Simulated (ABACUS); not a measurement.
C: single-point calculation at one volume of an equation of state (part 1 of 2)

The run: single-point calculation at one volume of an equation of state of C (2 atoms in the cell). Method and program: Kohn-Sham DFT of a periodic cell, PBE, PseudoDojo NC SR 0.4.1 PBE standard, no spin polarisation (ABACUS 3.10.1).

The structure derives from an entry of the Crystallography Open Database. It belongs to a series of runs on one base structure; here: volume scaled by 1.0.

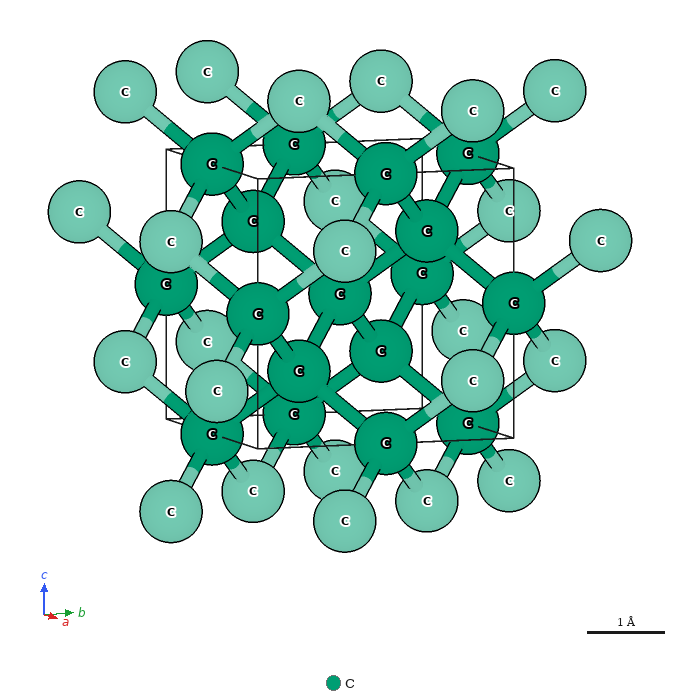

Figure 1. The structure as given in the input (ball-and-stick view of the cell 4 times as large as that of the calculation, set on its symmetry axes, seen slightly off an axis; neighbours outside the cell are drawn fainter).

## The input
```
INPUT_PARAMETERS
suffix              C
calculation         scf
basis_type          lcao
pseudo_dir          ./
orbital_dir         ./
symmetry            1
dft_functional      pbe
ecutwfc             100
pseudo_rcut         10
nspin               1
nbands              8
ks_solver           genelpa
smearing_method     fd
smearing_sigma      0.00367493
scf_thr             1e-07
scf_nmax            100
mixing_type         broyden
mixing_beta         0.7
cal_force           1
cal_stress          1
out_mul             1
```

## File STRU
```
ATOMIC_SPECIES
C 12.0110 C.upf

NUMERICAL_ORBITAL
C_confined-atom_6au_1s1p.orb

LATTICE_CONSTANT
1.8897261246

LATTICE_VECTORS
0.0000000000 1.7833700000 1.7833700000
1.7833700000 0.0000000000 1.7833700000
1.7833700000 1.7833700000 0.0000000000

ATOMIC_POSITIONS
Direct

C
0.0
2
0.7500000000 0.7500000000 0.7500000000 1 1 1
0.5000000000 0.5000000000 0.5000000000 1 1 1
```

## File KPT
```
K_POINTS
0
Gamma
13 13 13 0 0 0
```

Hardware: 4 threads of AMD EPYC (Zen 3), 24 GiB of memory available, shared host.

Run as:
```bash
OMP_NUM_THREADS=1 mpirun -np 4 abacus > log
```

## What the program printed
```
ABACUS v3.10.1

               Atomic-orbital Based Ab-initio Computation at UStc

 ------------------------------------------------------------------------------------

 READING GENERAL INFORMATION
                           global_out_dir = OUT.C/
                           global_in_card = INPUT
                               pseudo_dir = ./
                              orbital_dir = ./
                                    DSIZE = 4
                                    GSIZE = 1

 READING UNITCELL INFORMATION
                                    ntype = 1
                  lattice constant (Bohr) = 1.88973
              lattice constant (Angstrom) = 1

 READING ATOM TYPE 1
                               atom label = C
                      L=0, number of zeta = 1
                      L=1, number of zeta = 1
             number of atom for this type = 2

                        TOTAL ATOM NUMBER = 2
DIRECT COORDINATES
    atom                   x                   y                   z     mag                  vx                  vy                  vz
taud_C1            0.7500000000        0.7500000000        0.7500000000  0.0000        0.0000000000        0.0000000000        0.0000000000
taud_C2            0.5000000000        0.5000000000        0.5000000000  0.0000        0.0000000000        0.0000000000        0.0000000000

                          Volume (Bohr^3) = 76.551
                             Volume (A^3) = 11.3437

 Lattice vectors: (Cartesian coordinate: in unit of a_0)
                   +0            +1.78337            +1.78337
             +1.78337                  +0            +1.78337
             +1.78337            +1.78337                  +0
 Reciprocal vectors: (Cartesian coordinate: in unit of 2 pi/a_0)
            -0.280368           +0.280368           +0.280368
            +0.280368           -0.280368           +0.280368
            +0.280368           +0.280368           -0.280368
 The esolver type has been set to : ksdft_lcao

                PAO radial cut off (Bohr) = 10

 Read in pseudopotential file is C.upf
                     pseudopotential type = NC
          exchange-correlation functional = PBE
                 nonlocal core correction = 1
                        valence electrons = 4
                                     lmax = 1
                           number of zeta = 2
                     number of projectors = 4
                           L of projector = 0
                           L of projector = 0
                           L of projector = 1
                           L of projector = 1
     initial pseudo atomic orbital number = 8

 SETUP THE ELECTRONS NUMBER
             electron number of element C = 4
       total electron number of element C = 8
            AUTOSET number of electrons:  = 8
                           occupied bands = 4
                                   NLOCAL = 8
                                   NBANDS = 8
                                   NBANDS = 8
                                   NLOCAL = 8

 SETUP THE PLANE WAVE BASIS
 energy cutoff for charge/potential (unit:Ry) = 400
            fft grid for charge/potential = [ 32, 32, 32 ]
                        fft grid division = [ 4, 4, 4 ]
        big fft grid for charge/potential = [ 8, 8, 8 ]
                                     nbxx = 128
                                     nrxx = 8192

 SETUP PLANE WAVES FOR CHARGE/POTENTIAL
                    number of plane waves = 10417
                         number of sticks = 637

 PARALLEL PW FOR CHARGE/POTENTIAL
     PROC   COLUMNS(POT)             PW
        1            159           2604
        2            159           2604
        3            159           2604
        4            160           2605
 --------------- sum -------------------
        4            637          10417
                            number of |g| = 153
                                  max |g| = 36.1589
                                  min |g| = 0.62885

----------- Double Check Mixing Parameters Begin ------------
mixing_type: broyden
mixing_beta: 0.7
mixing_gg0: 1
mixing_gg0_min: 0.1
mixing_ndim: 8
----------- Double Check Mixing Parameters End ------------

 LATTICE VECTORS: (CARTESIAN COORDINATE: IN UNIT OF A0)
                   +0            +1.78337            +1.78337
             +1.78337                  +0            +1.78337
             +1.78337            +1.78337                  +0
                       right hand lattice = 1
                                   NORM_A = 2.52207
                                   NORM_B = 2.52207
                                   NORM_C = 2.52207
                           ALPHA (DEGREE) = 60
                           BETA  (DEGREE) = 60
                           GAMMA (DEGREE) = 60

 The lattice vectors have been changed (STRU_SIMPLE.cif)

(for optimal symmetric configuration:)
                             BRAVAIS TYPE = 3
                     BRAVAIS LATTICE NAME = 03. Cubic F (face-centered)
                                    ibrav = 3
                                    IBRAV = 3
                                  BRAVAIS = FACE CENTERED CUBIC
                       LATTICE CONSTANT A = 3.56674
Original cell was already a primitive cell.
                        ROTATION MATRICES = 48
              PURE POINT GROUP OPERATIONS = 24
                   SPACE GROUP OPERATIONS = 48
                                       C2 = 3
                                       C3 = 8
                                       C4 = 0
                                       C6 = 0
                                       S1 = 6
                                       S3 = 0
                                       S4 = 6
                                       S6 = 0
                              POINT GROUP = T_d
               POINT GROUP IN SPACE GROUP = O_h

 SETUP K-POINTS
                                    nspin = 1
                   Input type of k points = Monkhorst-Pack(Gamma)
                                   nkstot = 2197
                       right hand lattice = 1
(for reciprocal lattice: )
                             BRAVAIS TYPE = 2
                     BRAVAIS LATTICE NAME = 02. Cubic I (body-centered)
                                    ibrav = 2
                       right hand lattice = 1
(for k-lattice: )
                             BRAVAIS TYPE = 2
                     BRAVAIS LATTICE NAME = 02. Cubic I (body-centered)
                                    ibrav = 2
                       right hand lattice = 1
                        ROTATION MATRICES = 48
                               nkstot_ibz = 84
K-POINTS REDUCTION ACCORDING TO SYMMETRY
     IBZ    DIRECT_X    DIRECT_Y    DIRECT_Z  WEIGHT  ibz2bz
       1  0.00000000  0.00000000  0.00000000  0.0005       0
       2  0.07692308  0.07692308  0.07692308  0.0036       1
       3  0.15384615  0.15384615  0.15384615  0.0036       2
       4  0.23076923  0.23076923  0.23076923  0.0036       3
       5  0.30769231  0.30769231  0.30769231  0.0036       4
       6  0.38461538  0.38461538  0.38461538  0.0036       5
       7  0.46153846  0.46153846  0.46153846  0.0036       6
       8  0.07692308  0.07692308  0.00000000  0.0027      14
       9  0.15384615  0.15384615  0.07692308  0.0109      15
      10  0.23076923  0.23076923  0.15384615  0.0109      16
      11  0.30769231  0.23076923  0.30769231  0.0109      17
      12  0.38461538  0.38461538  0.30769231  0.0109      18
      13  0.46153846  0.46153846  0.38461538  0.0109      19
      14  0.46153846  0.46153846 -0.46153846  0.0109      20
      15  0.46153846  0.38461538  0.38461538  0.0109      21
      16  0.38461538  0.30769231  0.30769231  0.0109      22
      17  0.30769231  0.23076923  0.23076923  0.0109      23
      18  0.23076923  0.15384615  0.15384615  0.0109      24
      19  0.15384615  0.07692308  0.07692308  0.0055      25
      20  0.15384615  0.15384615  0.00000000  0.0027      28
      21  0.23076923  0.23076923  0.07692308  0.0109      29
      22  0.30769231  0.15384615  0.30769231  0.0109      30
      23  0.38461538  0.38461538  0.23076923  0.0109      31
      24  0.46153846  0.46153846  0.30769231  0.0109      32
      25 -0.38461538  0.46153846  0.46153846  0.0109      33
      26  0.38461538  0.38461538 -0.46153846  0.0109      34
      27  0.46153846  0.30769231  0.30769231  0.0109      35
      28  0.38461538  0.23076923  0.23076923  0.0109      36
      29  0.30769231  0.15384615  0.15384615  0.0055      37
      30  0.23076923  0.23076923  0.00000000  0.0027      42
[... 54 further k points ...]

                               nkstot now = 84
[... K-POINTS DIRECT COORDINATES: 84 rows ...]

           k-point number in this process = 84
       minimum distributed K point number = 84
[... stars of the k points ...]

[... K-POINTS CARTESIAN COORDINATES: 84 rows ...]

[... K-POINTS DIRECT COORDINATES: 84 rows ...]

 SETUP PLANE WAVES FOR WAVE FUNCTIONS
     energy cutoff for wavefunc (unit:Ry) = 100
              fft grid for wave functions = [ 32, 32, 32 ]
                    number of plane waves = 1917
                         number of sticks = 199

 PARALLEL PW FOR WAVE FUNCTIONS
     PROC   COLUMNS(POT)             PW
        1             50            481
        2             49            477
        3             50            479
        4             50            480
 --------------- sum -------------------
        4            199           1917

 SET NONLOCAL PSEUDOPOTENTIAL PROJECTORS
 max number of nonlocal projetors among all species is 4

 -------------------------------------------
 SELF-CONSISTENT
 -------------------------------------------

 SETUP SEARCHING RADIUS FOR PROGRAM TO SEARCH ADJACENT ATOMS
                  longest orb rcut (Bohr) = 6
   longest nonlocal projector rcut (Bohr) = 1.3
                     search radius (Bohr) = 14.6
              searching radius is (Bohr)) = 14.6
         searching radius unit is (Bohr)) = 1.89
                         PeriodicBoundary = 1
                        Radius(unit:lat0) = 7.73
                                   glayer = [ 5, 5, 5 ]
                             glayer_minus = [ 4, 4, 4 ]

Find the coordinate range of the input atom(unit:lat0).
                                  min_tau = [ -12.5, -12.5, -12.5 ]
                                  max_tau = [ 16.9, 16.9, 16.9 ]
                                BoxNumber = [ 9, 9, 9 ]

 SETUP EXTENDED REAL SPACE GRID FOR GRID INTEGRATION
                          real space grid = [ 32, 32, 32 ]
                 big cell numbers in grid = [ 8, 8, 8 ]
             meshcell numbers in big cell = [ 4, 4, 4 ]
                        extended fft grid = [ 13, 13, 13 ]
                dimension of extened grid = [ 35, 35, 35 ]
                            UnitCellTotal = 125
              Atom number in sub-FFT-grid = 2
    Local orbitals number in sub-FFT-grid = 8
                                ParaV.nnr = 1480
                                 init_chg = atomic

 LCAO ALGORITHM --------------- ION=   1  ELEC=   1--------------------------------

 Density error is 0.0684170508541
----------------------------------------------------------
     Energy           Rydberg                 eV
----------------------------------------------------------
 E_KohnSham     -23.9467762283       -325.8126054355
 E_Harris       -23.7745102076       -323.4688059819
 E_Fermi        1.1990713756         16.3142030168
----------------------------------------------------------

 LCAO ALGORITHM --------------- ION=   1  ELEC=   2--------------------------------

 Density error is 0.0233577856816
```
